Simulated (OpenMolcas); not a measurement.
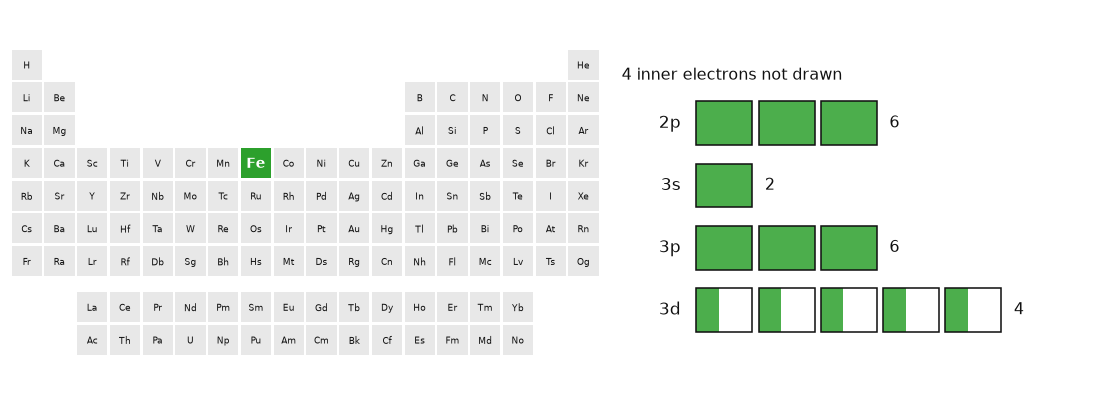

Left, the place of iron in the periodic table; right, the outer shells of the leading configuration of the lowest level: a box for each of the 2l + 1 orbitals, shaded by the share of the shell that is filled, with the electron count at the right.

# Fe⁴⁺: multiconfigurational calculation (part 1 of 2)

System: Fe⁴⁺, among 6 point charges of −2.2 e at 1.98 Å, trigonal prism (D3h), axial distortion 0.91, whose field is part of the energies.
Method: state-averaged CASSCF, active space 4 electrons in the shell 3d, basis ANO-RCC-VDZP, DKH2 scalar Hamiltonian, spin-orbit coupling by RASSI with atomic mean-field integrals (OpenMolcas).

**Results in brief**

| quantity | value |
| --- | --- |
| outcome | converged |
| energy of the lowest spin-free term | −1281.62712 hartree |
| energy of the lowest spin-orbit level | −1281.63018 hartree |
| largest spread among components of a term | 0.1 cm⁻¹ |
| hardware | 1 CPU thread, shared host |
| wall time | 18 s |

**Notes**

Without dynamic correlation the splittings between terms come out too large, often by 20 to 50 %. To bear in mind: point charges lack covalency, field too small at true ligand charges; small active space favours high spin, ground spin may be wrong.

**The input**
```
&GATEWAY
Coord
1

Fe 0.0 0.0 0.0
Basis=ANO-RCC-VDZP
Group=NoSym
NoMove
AngMom=0.0 0.0 0.0
AMFI
XField
6 Angstrom 0
1.392255 0.000000 1.407845 -2.200000
-0.696127 1.205728 1.407845 -2.200000
-0.696127 -1.205728 1.407845 -2.200000
1.392255 0.000000 -1.407845 -2.200000
-0.696127 1.205728 -1.407845 -2.200000
-0.696127 -1.205728 -1.407845 -2.200000
&SEWARD
&RASSCF
FileOrb=start.orb
Symmetry=1
Spin=5
nActEl=4 0 0
Inactive=9
Ras2=5
CIRoot=5 5 1
SDav=5
CIMx=300
Iter=120 100
PrWF=0.3
OrbListing=Nothing
MaxOrb=0
>>> COPY $Project.JobIph JOB001
&RASSCF
FileOrb=start.orb
Symmetry=1
Spin=3
nActEl=4 0 0
Inactive=9
Ras2=5
CIRoot=45 45 1
SDav=45
CIMx=300
Iter=120 100
PrWF=0.3
OrbListing=Nothing
MaxOrb=0
>>> COPY $Project.JobIph JOB002
&RASSCF
FileOrb=start.orb
Symmetry=1
Spin=1
nActEl=4 0 0
Inactive=9
Ras2=5
CIRoot=50 50 1
SDav=50
CIMx=300
Iter=120 100
PrWF=0.3
OrbListing=Nothing
MaxOrb=0
>>> COPY $Project.JobIph JOB003
&RASSI
NrOfJobIphs=3 5 45 50
1 2 3 4 5
1 2 3 4 5 6 7 8 9 10 11 12 13 14 15 16 17 18 19 20 21 22 23 24 25 26 27
28 29 30 31 32 33 34 35 36 37 38 39 40 41 42 43 44 45
1 2 3 4 5 6 7 8 9 10 11 12 13 14 15 16 17 18 19 20 21 22 23 24 25 26 27
28 29 30 31 32 33 34 35 36 37 38 39 40 41 42 43 44 45 46 47 48 49 50
IphNames
JOB001
JOB002
JOB003
EJob
SpinOrbit
DIPRint=1.0
SOCoupling=1000.0
Subsets=2
Property=9
'ANGMOM' 1 'ANGMOM' 2 'ANGMOM' 3 'MLTPL  1' 1 'MLTPL  1' 2 'MLTPL  1' 3
'AMFI' 1 'AMFI' 2 'AMFI' 3
SOProperty=3
'ANGMOM' 1 'ANGMOM' 2 'ANGMOM' 3
```

The file start.orb holds starting orbitals from an earlier step. A driver script formed the levels outside the program, from RASSI's spin-orbit matrix and the active-space energies, averaged over the components of each term or state.

Command:
```bash
OMP_NUM_THREADS=1 MOLCAS_MEM=1689 MOLCAS_PROJECT=a pymolcas a.inp > a.log  # once for each step of the input, in one work folder
```

**Output (extracts)**
```
--- SEWARD ---
Basis set label: FE.ANO-RCC...5S4P2D1F.

      Electronic valence basis set:
      ------------------
      Associated Effective Charge  26.000000 au
      Associated Actual Charge     26.000000 au
      Nuclear Model: Point charge

      Shell  nPrim  nBasis  Cartesian Spherical Contaminant
         s      21       5        X
         p      15       4        X
         d      10       2                 X
         f       6       1                 X
                  Relativistic Douglas-Kroll-Hess integrals:
                    - DKH order of Hamiltonian: 2
                    - DKH order of Properties : 0
                  Atomic mean-field integrals
--- RASSCF ---
Wave function specifications:
      -----------------------------

      Number of closed shell electrons          18
      Number of electrons in active shells       4
      Max number of holes in RAS1 space          0
      Max nr of electrons in RAS3 space          0
      Number of inactive orbitals                9
      Number of active orbitals                  5
      Number of secondary orbitals              20
      Spin quantum number                      2.0
      State symmetry                             1
Orbital specifications:
      -----------------------

      Symmetry species                           1
                                                 a
      Frozen orbitals                            0
      Inactive orbitals                          9
      Active orbitals                            5
      RAS1 orbitals                              0
      RAS2 orbitals                              5
      RAS3 orbitals                              0
      Secondary orbitals                        20
      Deleted orbitals                           0
      Number of basis functions                 34
      Number of CSFs                             5
      Number of root(s) required                 5
      Iter CI   SX   CI       RASSCF       Energy    max ROT     max BLB   max BLB  Level Ln srch  Step   QN
          iter iter root      energy       change     param      element    value   shift minimum  type update
 Nr of preliminary CI iterations:   1
      Total energies have been shifted. Add                -1000.00 au
        1   1    7    0  -281.02592932    0.00E+00   2.38E-01*   9  22 1 -6.79E-01*  0.00   0.00    SX    NO
        2   1    8    0  -281.59591034   -5.70E-01* -2.61E-02    7  20 1  2.42E-01*  0.17   0.00    SX    NO
        3   1    7    0  -281.61299805   -1.71E-02* -1.82E-02    9  22 1 -2.95E-02*  0.09   0.00    SX    NO
        4   1    7    0  -281.61430810   -1.31E-03* -6.35E-03    7  20 1  1.86E-02*  0.12   0.00    SX    NO
        5   1    7    0  -281.61451607   -2.08E-04* -1.89E-03    9  22 1 -6.73E-03*  0.11   0.72    QN   YES
        6   1    5    0  -281.61455536   -3.93E-05* -2.65E-04   12  16 1 -8.67E-05   0.12   1.00    QN   YES
        7   1    5    0  -281.61455538   -1.20E-08* -2.29E-04   12  16 1  7.58E-05   0.12   0.59    SX   YES
        8   1    4    0  -281.61455538   -4.02E-09  -1.06E-04   12  16 1 -6.51E-05   0.12   0.54    QN   YES
      Convergence after  8 iterations
        9   1    4    0  -281.61455539   -9.66E-09  -1.06E-04    7  14 1  3.49E-06   0.12   0.54    QN   YES
      Natural orbitals and occupation numbers for root  1
      sym 1:   1.000000   1.000000   0.000000   1.000000   1.000000
      Natural orbitals and occupation numbers for root  2
      sym 1:   1.000000  -0.000000   1.000000   1.000000   1.000000
      Natural orbitals and occupation numbers for root  3
      sym 1:   1.000000   1.000000   1.000000   0.000000   1.000000
::    RASSCF root number  1 Total energy:  -1281.62711765
::    RASSCF root number  2 Total energy:  -1281.62676373
::    RASSCF root number  3 Total energy:  -1281.62676371
::    RASSCF root number  4 Total energy:  -1281.59606593
::    RASSCF root number  5 Total energy:  -1281.59606593
--- RASSCF ---
Wave function specifications:
      -----------------------------

      Number of closed shell electrons          18
      Number of electrons in active shells       4
      Max number of holes in RAS1 space          0
      Max nr of electrons in RAS3 space          0
      Number of inactive orbitals                9
      Number of active orbitals                  5
      Number of secondary orbitals              20
      Spin quantum number                      1.0
      State symmetry                             1
Orbital specifications:
      -----------------------

      Symmetry species                           1
                                                 a
      Frozen orbitals                            0
      Inactive orbitals                          9
      Active orbitals                            5
      RAS1 orbitals                              0
      RAS2 orbitals                              5
      RAS3 orbitals                              0
      Secondary orbitals                        20
      Deleted orbitals                           0
      Number of basis functions                 34
      Number of CSFs                            45
      Number of root(s) required                45
      Iter CI   SX   CI       RASSCF       Energy    max ROT     max BLB   max BLB  Level Ln srch  Step   QN
          iter iter root      energy       change     param      element    value   shift minimum  type update
 Nr of preliminary CI iterations:   1
      Total energies have been shifted. Add                -1000.00 au
        1   1    7    0  -281.42769446    0.00E+00  -1.44E-02   10  23 1 -1.71E-02*  0.11   0.00    SX    NO
        2   1    7    0  -281.42858108   -8.87E-04*  3.64E-03    9  22 1 -1.36E-02*  0.09   0.00    SX    NO
        3   1    7    0  -281.42866287   -8.18E-05*  1.75E-03    9  22 1  3.97E-03*  0.10   0.00    SX    NO
        4   1    6    0  -281.42867579   -1.29E-05*  6.82E-04    9  22 1 -1.80E-03*  0.10   0.00    SX    NO
        5   1    6    0  -281.42867791   -2.13E-06* -1.99E-04    8  21 1  7.11E-04*  0.10   0.71    QN   YES
        6   1    4    0  -281.42867835   -4.37E-07*  3.32E-05   12  16 1 -1.11E-05   0.10   1.00    QN   YES
        7   1    4    0  -281.42867835   -3.60E-10   1.30E-05   12  16 1  7.20E-06   0.10   0.60    QN   YES
      Convergence after  7 iterations
        8   1    4    0  -281.42867835   -2.68E-10   1.30E-05    8  10 1  2.31E-07   0.10   0.60    QN   YES
      Natural orbitals and occupation numbers for root  1
      sym 1:   1.000475   1.000000   0.499999   0.999525   0.500001
      Natural orbitals and occupation numbers for root  2
      sym 1:   0.999525   1.000000   0.499999   1.000475   0.500001
      Natural orbitals and occupation numbers for root  3
      sym 1:   1.073631   0.671772   0.509196   1.073631   0.671771
::    RASSCF root number  1 Total energy:  -1281.50696245
::    RASSCF root number  2 Total energy:  -1281.50696245
::    RASSCF root number  3 Total energy:  -1281.50126915
::    RASSCF root number  4 Total energy:  -1281.50126011
::    RASSCF root number  5 Total energy:  -1281.50093578
::    RASSCF root number  6 Total energy:  -1281.50093578
::    RASSCF root number  7 Total energy:  -1281.49944217
::    RASSCF root number  8 Total energy:  -1281.49944217
::    RASSCF root number  9 Total energy:  -1281.49793836
::    RASSCF root number 10 Total energy:  -1281.49568761
::    RASSCF root number 11 Total energy:  -1281.49568759
::    RASSCF root number 12 Total energy:  -1281.49004519
::    RASSCF root number 13 Total energy:  -1281.49004518
::    RASSCF root number 14 Total energy:  -1281.48282864
::    RASSCF root number 15 Total energy:  -1281.48282864
::    RASSCF root number 16 Total energy:  -1281.48180519
::    RASSCF root number 17 Total energy:  -1281.48162405
::    RASSCF root number 18 Total energy:  -1281.48162404
::    RASSCF root number 19 Total energy:  -1281.47412881
::    RASSCF root number 20 Total energy:  -1281.47411107
::    RASSCF root number 21 Total energy:  -1281.46971219
::    RASSCF root number 22 Total energy:  -1281.46565218
::    RASSCF root number 23 Total energy:  -1281.45494269
::    RASSCF root number 24 Total energy:  -1281.45493859
::    RASSCF root number 25 Total energy:  -1281.45375252
::    RASSCF root number 26 Total energy:  -1281.45375252
::    RASSCF root number 27 Total energy:  -1281.45350875
::    RASSCF root number 28 Total energy:  -1281.45350875
::    RASSCF root number 29 Total energy:  -1281.44833491
::    RASSCF root number 30 Total energy:  -1281.44833491
--- RASSCF ---
Wave function specifications:
      -----------------------------

      Number of closed shell electrons          18
      Number of electrons in active shells       4
      Max number of holes in RAS1 space          0
      Max nr of electrons in RAS3 space          0
      Number of inactive orbitals                9
      Number of active orbitals                  5
      Number of secondary orbitals              20
      Spin quantum number                      0.0
      State symmetry                             1
Orbital specifications:
      -----------------------

      Symmetry species                           1
                                                 a
      Frozen orbitals                            0
      Inactive orbitals                          9
      Active orbitals                            5
      RAS1 orbitals                              0
      RAS2 orbitals                              5
      RAS3 orbitals                              0
      Secondary orbitals                        20
      Deleted orbitals                           0
      Number of basis functions                 34
      Number of CSFs                            50
      Number of root(s) required                50
      Iter CI   SX   CI       RASSCF       Energy    max ROT     max BLB   max BLB  Level Ln srch  Step   QN
          iter iter root      energy       change     param      element    value   shift minimum  type update
 Nr of preliminary CI iterations:   1
      Total energies have been shifted. Add                -1000.00 au
        1   1    7    0  -281.33623977    0.00E+00  -6.82E-03   10  23 1 -8.07E-03*  0.09   0.00    SX    NO
        2   1    7    0  -281.33646954   -2.30E-04*  1.78E-03    9  22 1 -7.08E-03*  0.08   0.00    SX    NO
        3   1    7    0  -281.33649142   -2.19E-05*  8.57E-04    9  22 1  2.08E-03*  0.09   0.00    SX    NO
        4   1    6    0  -281.33649491   -3.49E-06*  3.37E-04    9  22 1 -9.51E-04*  0.09   0.00    SX    NO
        5   1    6    0  -281.33649549   -5.85E-07* -9.91E-05    7  20 1  3.79E-04*  0.09   0.71    QN   YES
        6   1    4    0  -281.33649562   -1.20E-07* -8.23E-06   12  16 1 -2.73E-06   0.09   1.00    QN   YES
        7   1    4    0  -281.33649562   -3.07E-11  -2.96E-06   12  16 1  1.54E-06   0.09   0.65    QN   YES
      Convergence after  7 iterations
        8   1    4    0  -281.33649562   -1.57E-11  -2.96E-06    9  22 1 -5.67E-08   0.09   0.65    QN   YES
      Natural orbitals and occupation numbers for root  1
      sym 1:   1.000651   0.499999   1.000000   0.500001   0.999349
      Natural orbitals and occupation numbers for root  2
      sym 1:   0.999349   0.499999   1.000000   0.500001   1.000651
      Natural orbitals and occupation numbers for root  3
      sym 1:   1.000000   1.000000   0.000000   0.999997   1.000003
::    RASSCF root number  1 Total energy:  -1281.44514828
::    RASSCF root number  2 Total energy:  -1281.44514828
::    RASSCF root number  3 Total energy:  -1281.44495152
::    RASSCF root number  4 Total energy:  -1281.44495152
::    RASSCF root number  5 Total energy:  -1281.44387686
::    RASSCF root number  6 Total energy:  -1281.44387686
::    RASSCF root number  7 Total energy:  -1281.43800171
::    RASSCF root number  8 Total energy:  -1281.43696426
::    RASSCF root number  9 Total energy:  -1281.43694822
::    RASSCF root number 10 Total energy:  -1281.43495629
::    RASSCF root number 11 Total energy:  -1281.43495629
::    RASSCF root number 12 Total energy:  -1281.43315708
::    RASSCF root number 13 Total energy:  -1281.43315708
::    RASSCF root number 14 Total energy:  -1281.42153294
::    RASSCF root number 15 Total energy:  -1281.42153293
::    RASSCF root number 16 Total energy:  -1281.42121203
::    RASSCF root number 17 Total energy:  -1281.41861718
::    RASSCF root number 18 Total energy:  -1281.41861718
::    RASSCF root number 19 Total energy:  -1281.41572678
::    RASSCF root number 20 Total energy:  -1281.41572678
::    RASSCF root number 21 Total energy:  -1281.41489382
::    RASSCF root number 22 Total energy:  -1281.41487355
::    RASSCF root number 23 Total energy:  -1281.39737783
::    RASSCF root number 24 Total energy:  -1281.39520897
::    RASSCF root number 25 Total energy:  -1281.39520897
::    RASSCF root number 26 Total energy:  -1281.37552783
::    RASSCF root number 27 Total energy:  -1281.37552783
::    RASSCF root number 28 Total energy:  -1281.35995058
::    RASSCF root number 29 Total energy:  -1281.35994046
::    RASSCF root number 30 Total energy:  -1281.35284551
```

(Continued in part 2.)
